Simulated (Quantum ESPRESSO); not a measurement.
# Magnetic state of PrO2 from several starts, part 2 of 2

Does PrO2 prefer parallel or opposed moments, or none?

Quantum ESPRESSO 7.5; PBE with U = 6 eV on Pr f (atomic projectors); plane waves with SSSP 1.3 efficiency PBE potentials, no spin-orbit coupling.

So far, absolute magnetization (μB): step 2 (run 1, typed as ferro +) 2.30.

The database entry behind the starting cell differs from later determinations by our own check (0.1 to 0.3 % short, probably kX units), so it need not match the best structure at ambient conditions.

## Step 4: Start 3: antiferro q=(0,1/2,1/2) +−

This order needs a doubled cell of 6 atoms.

Input file pw.in:

```
&CONTROL
  calculation = 'scf'
  prefix = 'pwscf'
  outdir = './tmp'
  pseudo_dir = './pseudo'
  disk_io = 'nowf'
/
&SYSTEM
  ibrav = 0
  celldm(1) = 8
  nat = 6
  ntyp = 3
  ecutwfc = 55
  ecutrho = 440
  nbnd = 35
  occupations = 'smearing'
  smearing = 'fd'
  degauss = 0.00734986
  nspin = 2
  starting_magnetization(1) = 0.1538
  starting_magnetization(2) = -0.1538
  starting_magnetization(3) = 0
/
&ELECTRONS
  conv_thr = 1.2d-08
  electron_maxstep = 150
  mixing_beta = 0.3
/
ATOMIC_SPECIES
Pr1   140.9077 Pr.paw.z_13.atompaw.wentzcovitch.v1.2.upf
Pr2   140.9077 Pr.paw.z_13.atompaw.wentzcovitch.v1.2.upf
O      15.9990 O.pbe-n-kjpaw_psl.0.1.UPF
CELL_PARAMETERS alat
   0.0000000000000    0.6355385172882    0.6355385172882
   1.2710770345764    0.0000000000000    1.2710770345764
   1.2710770345764    0.6355385172882    0.6355385172882
ATOMIC_POSITIONS crystal
Pr1     0.0000000000    0.0000000000    0.0000000000
Pr2     0.0000000000    0.5000000000    0.0000000000
O       0.2500000000    0.0000000000    0.2500000000
O       0.2500000000    0.5000000000    0.2500000000
O       0.7500000000    0.0000000000    0.7500000000
O       0.7500000000    0.5000000000    0.7500000000
K_POINTS automatic
8 4 8 0 0 0
HUBBARD {atomic}
U Pr1-4f 6.0000
U Pr2-4f 6.0000
```

Command:

```console
OMP_NUM_THREADS=1 mpirun -n 2 pw.x -nk 2 -in pw.in > pw.out
```

Output:

```text
     [... lines left out ...]
Program PWSCF v.7.5 starts
     [... lines left out ...]
     number of atoms/cell      =            6
     [... lines left out ...]
     number of electrons       =        50.00
     number of Kohn-Sham states=           35
     kinetic-energy cutoff     =      55.0000  Ry
     charge density cutoff     =     440.0000  Ry
     scf convergence threshold =      1.2E-08
     [... lines left out ...]
     16 Sym. Ops., with inversion, found
     [... lines left out ...]
     number of k points=    39  Fermi-Dirac smearing, width (Ry)=  0.0073
     [... lines left out ...]
     iteration #137     ecut=    55.00 Ry     beta= 0.30
     [... lines left out ...]
     Magnetic moment per site  (integrated on atomic sphere of radius R)
     atom   1 (R=0.227)  charge=  8.2362  magn=  1.5528
     atom   2 (R=0.227)  charge=  8.1685  magn= -1.2535
     atom   3 (R=0.227)  charge=  6.1949  magn= -0.0223
     atom   4 (R=0.227)  charge=  6.1949  magn= -0.0223
     atom   5 (R=0.227)  charge=  6.1949  magn= -0.0223
     atom   6 (R=0.227)  charge=  6.1949  magn= -0.0223
     [... lines left out ...]
     Tr[ns(  1)] (up, down, total) =   1.91545  0.20486  2.12031
     [... lines left out ...]
     Tr[ns(  2)] (up, down, total) =   0.31659  1.71359  2.03018
     [... lines left out ...]
     the Fermi energy is    11.9212 ev
!    total energy              =   -1183.50937087 Ry
     [... lines left out ...]
     estimated scf accuracy    <       0.00000001 Ry
     smearing contrib. (-TS)   =      -0.02200822 Ry
     [... lines left out ...]
     total magnetization       =     0.24 Bohr mag/cell
     absolute magnetization    =     3.28 Bohr mag/cell
     convergence has been achieved in 137 iterations
```

Run time: 17 min. Hardware: 2 MPI ranks of AMD EPYC 9R45, shared host; peak memory 1.2 GiB.

Spin moment in the atom's sphere by atom:

| atom | spin moment in the atom's sphere (μB) |
| --- | --- |
| Pr1 | 1.55 |
| Pr2 | -1.25 |
| O3 | -0.02 |
| O4 | -0.02 |
| O5 | -0.02 |
| O6 | -0.02 |

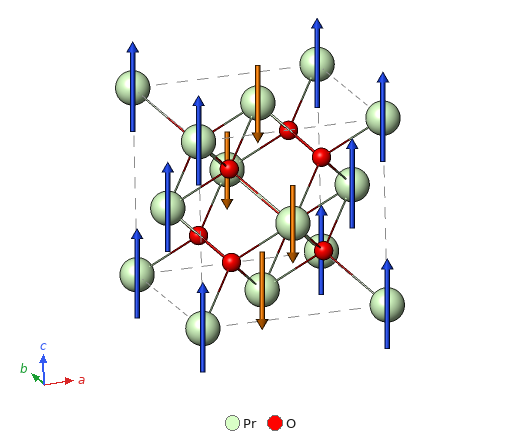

Spin moment in the atom's sphere as arrows, the longest 1.55 μB. Up and down stand for the sign. Arrows give size and sign along the axis of quantisation, drawn up and down the page. The two directions have two colours. Some periodic images of atoms are drawn too.

This step gave:

```
smearing term TS       : 0.2994 eV
magnetization          : 0.235 μB
absolute magnetization : 3.284 μB
final state            : ferrimagnetic
```

## Step 5: Run 4 (no spin polarisation)

Input file pw.in:

```
&CONTROL
  calculation = 'scf'
  prefix = 'pwscf'
  outdir = './tmp'
  pseudo_dir = './pseudo'
  disk_io = 'nowf'
/
&SYSTEM
  ibrav = 0
  celldm(1) = 8
  nat = 3
  ntyp = 2
  ecutwfc = 55
  ecutrho = 440
  nbnd = 20
  occupations = 'smearing'
  smearing = 'fd'
  degauss = 0.00734986
/
&ELECTRONS
  conv_thr = 6d-09
  electron_maxstep = 150
  mixing_beta = 0.3
/
ATOMIC_SPECIES
Pr    140.9077 Pr.paw.z_13.atompaw.wentzcovitch.v1.2.upf
O      15.9990 O.pbe-n-kjpaw_psl.0.1.UPF
CELL_PARAMETERS alat
   0.0000000000000    0.6355385172882    0.6355385172882
   0.6355385172882    0.0000000000000    0.6355385172882
   0.6355385172882    0.6355385172882    0.0000000000000
ATOMIC_POSITIONS crystal
Pr      0.0000000000    0.0000000000    0.0000000000
O       0.2500000000    0.2500000000    0.2500000000
O       0.7500000000    0.7500000000    0.7500000000
K_POINTS automatic
8 8 8 0 0 0
HUBBARD {atomic}
U Pr-4f 6.0000
```

Output:

```text
     [... lines left out ...]
Program PWSCF v.7.5 starts
     [... lines left out ...]
     number of atoms/cell      =            3
     [... lines left out ...]
     number of electrons       =        25.00
     number of Kohn-Sham states=           20
     kinetic-energy cutoff     =      55.0000  Ry
     charge density cutoff     =     440.0000  Ry
     scf convergence threshold =      6.0E-09
     [... lines left out ...]
     48 Sym. Ops., with inversion, found
     [... lines left out ...]
     number of k points=    29  Fermi-Dirac smearing, width (Ry)=  0.0073
     [... lines left out ...]
     iteration # 24     ecut=    55.00 Ry     beta= 0.30
     [... lines left out ...]
     Tr[ns(  1)] =   2.02908
     [... lines left out ...]
     the Fermi energy is    12.7754 ev
!    total energy              =    -591.70090087 Ry
     [... lines left out ...]
     estimated scf accuracy    <          1.2E-09 Ry
     smearing contrib. (-TS)   =      -0.01617539 Ry
     [... lines left out ...]
     convergence has been achieved in  24 iterations
```

Run time: 24 s. Hardware: 2 MPI ranks; peak memory 0.44 GiB; 48 s of CPU time.

Read from the output:

* smearing term TS: 0.2201 eV
* final state: non-magnetic (no spin polarisation)

## Step 6: Energies of the orders

An order is kept where moments of 0.15 μB or more survive with the typed signs; meshes match where a doubled cell samples the same k points as the first cell.

Ferrimagnetic means that a moment over 0.15 μB on a transition or rare-earth metal, induced ones included, opposes the net moment. Orders:

| start | final state | typed order kept | energy over the lowest (meV a seeded atom) | largest site moment (μB) | net moment (μB a cell of the first run) | mesh matched | CPU time (s) |
| --- | --- | --- | --- | --- | --- | --- | --- |
| ferro + | ferromagnetic | yes | 0 | 1.535 | 1 | yes | 93.35 |
| antiferro q=(0,1/2,1/2) +- | ferrimagnetic | yes | 450.9 | 1.553 | 0.1177 | yes | 2066 |
| no spin polarisation | non-magnetic | - | 1183 | 0 | 0 | yes | 47.78 |

## Step 7: Fillings of the first corrected shells

| start | type | spin | occupation numbers |
| --- | --- | --- | --- |
| ferro + | Pr | up | 0.021 0.021 0.021 0.131 0.576 0.576 0.576 |
| ferro + | Pr | down | 0.020 0.020 0.020 0.023 0.023 0.023 0.081 |
| antiferro q=(0,1/2,1/2) +- | Pr1 | up | 0.022 0.022 0.022 0.116 0.570 0.570 0.593 |
| antiferro q=(0,1/2,1/2) +- | Pr1 | down | 0.019 0.019 0.019 0.021 0.023 0.023 0.082 |
| antiferro q=(0,1/2,1/2) +- | Pr2 | up | 0.023 0.024 0.024 0.027 0.042 0.042 0.133 |
| antiferro q=(0,1/2,1/2) +- | Pr2 | down | 0.062 0.062 0.227 0.295 0.346 0.346 0.376 |

## Step 8: What came out

| Quantity | Value |
| --- | --- |
| moments, largest by run | 1.54, 1.55, 0 μB |
| spread of the energies of the runs with moments | 451 meV a seeded atom |

Under a U these runs seem to end in unlike orbital states: the fillings of their corrected shells differ, or their energies lie too far apart for exchange alone. The differences are then no exchange energies, and the ranking says little of the magnetic order. Seeding all runs from one set of occupation matrices is the usual remedy. Open 4f shells have many stationary orbital fillings, so the state need not be the lowest, and spin-only moments miss the orbital part. Energies are free energies at an electronic temperature of 1160 K, which lowers moments and differences where the moments are itinerant. Degenerate orbitals of a corrected shell are partly filled. Whether a state of lower symmetry lies under this one was not tested; under a U it often does.

[Logs and program files are shortened in this print: banners, set-up blocks, solver, clock and traceback lines can be left out without a mark of their own.]

[Logs are printed without paths, hosts, clocks, repeated set-up lines and the standing remarks that a program may print on its own settings, such as how far it seeks lower states.]

[Hosts, paths, dates, database ids (printed as entryN), source tags and the programs' standing remarks are cut or masked in the printed files.]

[Where a cell is said to come from a database of computed structures, the database is the Materials Project.]
